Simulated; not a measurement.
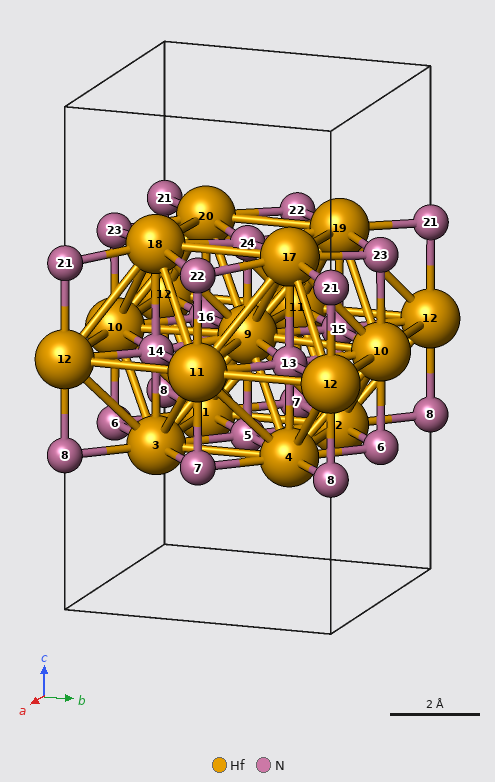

Fig. 1: The structure as given in the input (ball-and-stick view of the cell of the calculation, with the vacuum cut short, seen slightly off an axis; atoms are numbered from 1 in the order of the input). An atom can appear more than once, as a periodic image.

# Run report: HfN, single-point calculation (part 1 of 2)

The run: single-point calculation of HfN (slab, 24 atoms in the cell). Method and program: DFT PBE+D3(BJ), scalar-relativistic, plane waves, PAW, no spin polarisation.

The structure derives from an entry of the Crystallography Open Database. It belongs to a series of runs on one base structure; here: the slab at its places in the relaxed adsorbed structure. Figures and captions count atoms from 1; the log counts them from 0 in places.

Input:
```yaml
crystal:
  lattice:
    - [6.3878118647, 0.0, 0.0]
    - [0.0, 6.3878118647, 0.0]
    - [0.0, 0.0, 25.0291650865]
  atoms:
    - { symbol: Hf, position: [0.25, 0.25, 0.3196271219] }
    - { symbol: Hf, position: [0.25, 0.75, 0.3196271219] }
    - { symbol: Hf, position: [0.75, 0.25, 0.3196271219] }
    - { symbol: Hf, position: [0.75, 0.75, 0.3196271219] }
    - { symbol: "N", position: [0.5, 0.5, 0.3196271219] }
    - { symbol: "N", position: [0.5, 0.0, 0.3196271219] }
    - { symbol: "N", position: [0.0, 0.5, 0.3196271219] }
    - { symbol: "N", position: [0.0, 0.0, 0.3196271219] }
    - { symbol: Hf, position: [0.5005476218, 0.5001153813, 0.4129321795] }
    - { symbol: Hf, position: [0.496638476, 5.41261e-05, 0.408125555] }
    - { symbol: Hf, position: [0.0037059492, 0.5000588768, 0.4080657005] }
    - { symbol: Hf, position: [0.0010447347, -0.0001471976, 0.4086986199] }
    - { symbol: "N", position: [0.7507572985, 0.7510654478, 0.4067238005] }
    - { symbol: "N", position: [0.7506255299, 0.2490518907, 0.4066284391] }
    - { symbol: "N", position: [0.2508570083, 0.749116525, 0.4085775902] }
    - { symbol: "N", position: [0.2509105093, 0.2509773815, 0.4085350481] }
    - { symbol: Hf, position: [0.7510445482, 0.7526618543, 0.505706795] }
    - { symbol: Hf, position: [0.7512271512, 0.2475813686, 0.5060426344] }
    - { symbol: Hf, position: [0.2485025589, 0.7514576465, 0.5019428462] }
    - { symbol: Hf, position: [0.2482080823, 0.2487757967, 0.5019827103] }
    - { symbol: "N", position: [-0.0023470964, 0.0003559747, 0.4975614144] }
    - { symbol: "N", position: [0.0008899603, 0.5000332669, 0.4976585981] }
    - { symbol: "N", position: [0.501712553, 0.0003460369, 0.4979198661] }
    - { symbol: "N", position: [0.4996888887, 0.4996737088, 0.4974136814] }
basis:
  ecutwfc: 420
kpoints:
  mp_grid: { grid: [3, 3, 1] }
hamiltonian:
  xc: pbe
  dispersion: d3bj
scf:
  occupations: { method: gaussian, width: 0.1 }
output:
  forces: true
  eigenvalues: true
  write_density: true
  volumetric_format: npy
efield:
  axis: 3
  dipole_correction: true
  ramp_width: 0.04
```

Command:
```bash
dft run input.yaml --threads 4 --pin off --max-ram 10240MiB --backend cpu --events-out ev --progress --plain --runs-dir out
```

Log:
```
Engine: dft, aarch64-unknown-linux-gnu
Pseudopotentials: kind: paw
Pseudopotential: Hf, paw, valence charge 26, recommended cutoff 420 eV (normal), Hf.paw
Pseudopotential: N, paw, valence charge 5, recommended cutoff 420 eV (normal), N.paw
Functional definition: PBE
  parameter kappa = 0.804
  parameter beta = 0.06672455060314922
  exchange = pbe_x(kappa = kappa, mu = beta*pi^2/3)
  correlation = pbe_c(beta = beta)
Crystal: 24 atoms, lattice volume = 1021.294 Å³
Basis set: ecut = 420 eV, 19983 PW (Γ), exchange–correlation on 90×90×360 points (8 copies of the dense FFT grid, shifted against one another)
Bands: 224, of which v1, the nominal top of the filled ones, is band 186 counted from 1 (185 counted from 0)
Symmetry: 1 space group operations
Space group: P1 (ITA 1), of the structure as read, at distance tolerance 1.0e-4 Å
k-points: 5 of 9 (time reversal used)
Non-local potential: Hf, projectors of the file, l = 0: 3, l = 1: 2, l = 2: 2, l = 3: 3
Non-local potential: N, projectors of the file, l = 0: 2, l = 1: 2, l = 2: 1
PAW form: soft (Blöchl's): semilocal exchange-correlation on the pseudo side does not see the compensation charge
PAW one-centre angular grid: Hf, 590 points (default); XC on 64 Gauss nodes
PAW one-centre angular grid: N, 110 points (default); XC on 64 Gauss nodes
Initial density: superposition of atomic densities (neutral atoms: chi_scale 0, normalization atom), corrected by the library's trained network
Initial wavefunctions: pseudopotential atomic-orbital guess
Functional: x = pbe(κ = 0.804, μ = 0.2195149727645171), c = pbe(β = 0.06672455060314922)
SCF iter   1: F=—  HF=-193301.071245 eV  |F-HF|=—  |Δ(HF+E_count)|=         —  Δρ=3.36e-3  dr2=1.58e0  ethr=1.77e-3  p=-0.055 e·Å  D=-9.77e-3 V/Å  ΔV_dip=0.24 eV  dr2_dipole=4.68e-1  V_vac-E_F(+/−)=3.01/2.76 eV  ⟨swp⟩=6.6  Hψ=4465  notcnv=0  defer=12
efield: sawtooth ramp at fractional position 0.8928 (placed from the atoms, in the widest stretch of the axis that holds none; the zero of the levels goes with the place), width 0.0400; the density the first Hamiltonian is built on has a dipole p = -0.055 e·Å; the dipole correction subtracts the counter field D = -9.77e-3 V/Å, which shifts the + side's vacuum level by +0.24 eV against the − side's; the planar-averaged density in the ramp window peaks in size at 4.0e-6 e/Å³
preconditioner: auto → LDOS  [insulator: Δε(μ)=0.134 eV  Ē_g=17.189 eV  σ=0.100 eV  W_gap=0.65  n_scr=222 (ndim 8)  ℏωp=21.7 eV  f_vac=0.668  D(μ)=6.88/eV (n_scr^D=20)  ε∞_Penn≈2.6  β→1.0]
SCF iter   2: F=—  HF=-193301.060244 eV  |F-HF|=—  |Δ(HF+E_count)|=   1.10e-2  Δρ=3.39e-3  dr2=1.33e0  ethr=4.25e-4  p=-0.246 e·Å  D=-4.36e-2 V/Å  ΔV_dip=1.09 eV  dr2_dipole=5.21e-1  V_vac-E_F(+/−)=3.68/2.58 eV  ⟨swp⟩=2.0  Hψ=1527  notcnv=0  defer=135
SCF iter   3: F=—  HF=-193301.009776 eV  |F-HF|=—  |Δ(HF+E_count)|=   5.05e-2  Δρ=6.19e-4  dr2=2.21e-2  ethr=3.57e-4  p=-0.155 e·Å  D=-2.74e-2 V/Å  ΔV_dip=0.69 eV  dr2_dipole=7.37e-3  V_vac-E_F(+/−)=3.45/2.76 eV  ⟨swp⟩=2.0  Hψ=1187  notcnv=0  defer=135
SCF iter   4: F=—  HF=-193301.013466 eV  |F-HF|=—  |Δ(HF+E_count)|=   3.69e-3  Δρ=4.73e-4  dr2=5.55e-3  ethr=5.94e-6  p=-0.174 e·Å  D=-3.08e-2 V/Å  ΔV_dip=0.77 eV  dr2_dipole=6.32e-4  V_vac-E_F(+/−)=3.51/2.74 eV  ⟨swp⟩=2.0  Hψ=2031  notcnv=0  defer=131
SCF iter   5: F=—  HF=-193301.012626 eV  |F-HF|=—  |Δ(HF+E_count)|=   8.41e-4  Δρ=9.27e-5  dr2=1.85e-4  ethr=1.49e-6  p=-0.169 e·Å  D=-3.00e-2 V/Å  ΔV_dip=0.75 eV  dr2_dipole=2.77e-5  V_vac-E_F(+/−)=3.51/2.76 eV  ⟨swp⟩=2.4  Hψ=1861  notcnv=0  defer=131
SCF iter   6: F=—  HF=-193301.012695 eV  |F-HF|=—  |Δ(HF+E_count)|=   6.90e-5  Δρ=5.28e-5  dr2=5.65e-5  ethr=4.98e-8  p=-0.170 e·Å  D=-3.01e-2 V/Å  ΔV_dip=0.75 eV  dr2_dipole=1.34e-5  V_vac-E_F(+/−)=3.52/2.76 eV  ⟨swp⟩=3.0  Hψ=2280  notcnv=0  defer=131
SCF iter   7: F=—  HF=-193301.012356 eV  |F-HF|=—  |Δ(HF+E_count)|=   3.38e-4  Δρ=1.51e-5  dr2=4.64e-6  ethr=1.52e-8  p=-0.169 e·Å  D=-3.00e-2 V/Å  ΔV_dip=0.75 eV  dr2_dipole=8.67e-7  V_vac-E_F(+/−)=3.52/2.77 eV  ⟨swp⟩=2.0  Hψ=1957  notcnv=0  defer=127
SCF iter   8: F=—  HF=-193301.012359 eV  |F-HF|=—  |Δ(HF+E_count)|=   2.81e-6  Δρ=7.18e-6  dr2=6.25e-7  ethr=1.25e-9  p=-0.169 e·Å  D=-3.00e-2 V/Å  ΔV_dip=0.75 eV  dr2_dipole=2.96e-10  V_vac-E_F(+/−)=3.52/2.77 eV  ⟨swp⟩=3.0  Hψ=2279  notcnv=0  defer=127
SCF iter   9: F=-193301.012359 eV  HF=-193301.012359 eV  |F-HF|=1.35e-7  |Δ(HF+E_count)|=   1.57e-7  Δρ=1.91e-6  dr2=3.77e-8  ethr=2.69e-11  p=-0.169 e·Å  D=-3.00e-2 V/Å  ΔV_dip=0.75 eV  dr2_dipole=4.56e-10  V_vac-E_F(+/−)=3.52/2.77 eV  ⟨swp⟩=18.4  Hψ=7122  notcnv=0
SCF 1 converged in 9 iterations: F = -193301.012359 eV  dr2 = 3.77e-8
  greatest PAW one-centre occupation: 0.998 electrons in one spin orbital (limit 2), on the Hf atom at site 2 (counted from 0), in its partial waves of l = 0
SCF converged after 9 iterations
Free energy (F): -193301.012359 eV
Harris-Foulkes:  -193301.012359 eV  (|F-HF|=1.35e-7)
Internal energy: -193300.975238 eV  (E = F + TS)
E sigma→0 (E₀):  -193300.993799 eV
Entropy (-TS):   -0.037121 eV (-1.547 meV/atom)
Fermi energy:    4.283265 eV
Dipole field:    D = -0.029962 V/Å  (p = -0.169108 e·Å, saw-weighted, corrected)
Work function:   Φ+ = 3.5176 eV   Φ− = 2.7677 eV
Levels:          The Fermi level and band energies are counted from a zero that moves with the ramp; work functions are not
--- Per-component energies (eV) ---
  E_band       = -5112.639126
  E_kinetic    = 6631.551406
  E_local      = -751729.835929  (includes V_loc(G=0)·N_el)
  E_nonlocal   = -14384.981461
  E_hartree    = 370805.635601
  E_xc         = -4318.975712
  E_vxc        = -4109.525291  (∫ρ·V_xc dr)
  E_paw        = -84647.957089  (= ΣΔE_a)
  E_vpaw       = 16869.487353  (= ΣTr[D̂ρ^β])
  E_aug_tail   = 0.001122  (compensation charges beyond the density's cutoff)
  E_efield     = 0.002533  (sawtooth field / dipole correction)
  E_vefield    = -0.628474  (∫n·V_field dr)
  E_ewald      = 284349.545918
  E_disp       = -5.961628  (pairwise vdW)
  E_smearing   = -0.037121  (= −TS)
  E_closure    = 0.000000  (closes the sum)
  Σ components = -193301.012359   (vs F -193301.012359, Δ=0.00e0)
--- Forces (eV/Å), atoms counted from 1 ---
  atom   1  Hf     0.09113593     0.08049015     1.22839466
  atom   2  Hf     0.09067864    -0.07886242     1.23885090
  atom   3  Hf    -0.07666630     0.08529787     0.87747310
  atom   4  Hf    -0.07576960    -0.08334567     0.89933514
  atom   5  N      0.07407787    -0.00619444    -0.73266152
  atom   6  N      0.09899429     0.00492077    -1.11823503
  atom   7  N     -0.06211060    -0.00438023    -1.13254553
  atom   8  N     -0.07435038     0.00619229    -1.09745881
  atom   9  Hf     0.00106216     0.00995155    -1.75361861
  atom  10  Hf     0.14976283    -0.01090382     0.62071298
  atom  11  Hf    -0.15599327     0.00624108     0.65148245
  atom  12  Hf     0.06000582     0.00650977     0.31522562
  atom  13  N     -0.06883375    -0.10244329     0.55517409
  atom  14  N     -0.05432966     0.09722859     0.54672279
  atom  15  N     -0.01085504     0.01567026     0.42881229
  atom  16  N     -0.01972773    -0.01936968     0.42875457
  atom  17  Hf    -0.00901939    -0.14888533    -2.12694692
  atom  18  Hf    -0.02940498     0.14873696    -2.12046389
  atom  19  Hf     0.03362857    -0.02007249    -2.04610347
  atom  20  Hf     0.05708501     0.01757314    -2.03391184
  atom  21  N     -0.02541892    -0.01162621     1.52328872
  atom  22  N     -0.24585995    -0.00060601     1.42136095
  atom  23  N      0.05236462    -0.00846408     1.39875809
  atom  24  N      0.19955312     0.01634063     2.02757787
  max |Σ_I F_I| component: 2.14e-5 eV/Å
--- Band table (eV; the first three rows and the last of 5) ---
  k-point 0: bands = ["-58.8873", "-58.8658", "-58.7685", "-58.7486", "-58.7223", "-58.7017", "-58.6973", "-58.6777", "-58.3212", "-58.2824", "-58.2765", "-58.2534", "-27.8344", "-27.8327", "-27.8319", "-27.8210", "-27.7987", "-27.7347", "-27.7231", "-27.6913", "-27.6876", "-27.6787", "-27.6729", "-27.6327", "-27.6105", "-27.6043", "-27.6038", "-27.5555", "-27.2990", "-27.2843", "-27.2736", "-27.2675", "-27.2524", "-27.2479", "-27.2171", "-27.2125", "-27.1950", "-27.1810", "-27.1299", "-27.1267",
      "-27.0728", "-27.0280", "-26.9843", "-26.9722", "-26.9046", "-26.9043", "-26.8624", "-26.8592", "-12.7379", "-12.0028", "-11.7402", "-11.5896", "-11.3844", "-11.1133", "-11.1072", "-11.0231", "-10.6176", "-10.5985", "-10.2455", "-10.2393", "-8.8798", "-8.8673", "-8.8649", "-8.8643", "-8.8523", "-8.8462", "-8.8244", "-8.8209", "-8.8095", "-8.8049", "-8.7643", "-8.7563", "-8.7507", "-8.7436", "-8.7418", "-8.7413", "-8.7202", "-8.7168", "-8.7006", "-8.7002",
      "-8.6916", "-8.6910", "-8.6895", "-8.6883", "-8.6870", "-8.6866", "-8.6819", "-8.6706", "-8.6698", "-8.6661", "-8.6647", "-8.6605", "-8.6573", "-8.6559", "-8.6520", "-8.6509", "-8.6485", "-8.6477", "-8.6301", "-8.6261", "-8.6244", "-8.6219", "-8.6156", "-8.6135", "-8.6079", "-8.6066", "-8.5927", "-8.5924", "-8.5711", "-8.5702", "-8.5531", "-8.5416", "-8.5409", "-8.5404", "-8.4454", "-8.4402", "-8.2649", "-8.2647", "-8.2399", "-8.2383",
      "-8.2367", "-8.2314", "-8.2157", "-8.2143", "-8.2101", "-8.2071", "-8.2044", "-8.2012", "-8.1955", "-8.1913", "-8.1897", "-8.1837", "-8.1820", "-8.1801", "-8.1779", "-8.1735", "-8.1659", "-8.1609", "-8.1591", "-8.1489", "-8.1069", "-8.1056", "-8.1043", "-8.1039", "-3.8891", "-3.8879", "-3.7821", "-3.7808", "-2.9754", "-2.9751", "-1.8353", "-1.8309", "-1.8245", "-1.4502", "-1.4343", "-1.3095", "-1.3079", "-1.2221", "-1.2175", "-1.0986",
      "-1.0866", "-1.0489", "-1.0362", "-1.0217", "-0.9470", "-0.7802", "-0.7795", "-0.4751", "-0.4695", "-0.1942", "0.3841", "0.5177", "0.5190", "0.5564", "0.5611", "1.0282", "1.0873", "1.0900", "1.2963", "1.6161", "1.6176", "2.1491", "2.5906", "2.5930", "3.3391", "3.5009", "4.5281", "4.5346", "4.7507", "5.2750", "5.3016", "5.3176", "5.3179", "5.4658", "5.4700", "6.2466", "6.4143", "6.4267", "6.5871", "6.6574",
      "6.7181", "6.7278", "6.7608", "6.8486", "6.8916", "6.9804", "6.9827", "7.2813", "7.3123", "7.3478", "7.3753", "7.3985", "7.4173", "7.4526", "7.4665", "7.5028", "7.5689", "7.6641", "7.6862", "7.7358", "7.8600", "7.8760", "7.9410", "7.9561"]
```

The PBE+D3(BJ) single point behind this (24 atoms in its input) took 52 s of wall time on 4 threads of Arm Neoverse V1, with a peak memory of 4 GiB. The host was shared, so the time is rough. The program was a development build.
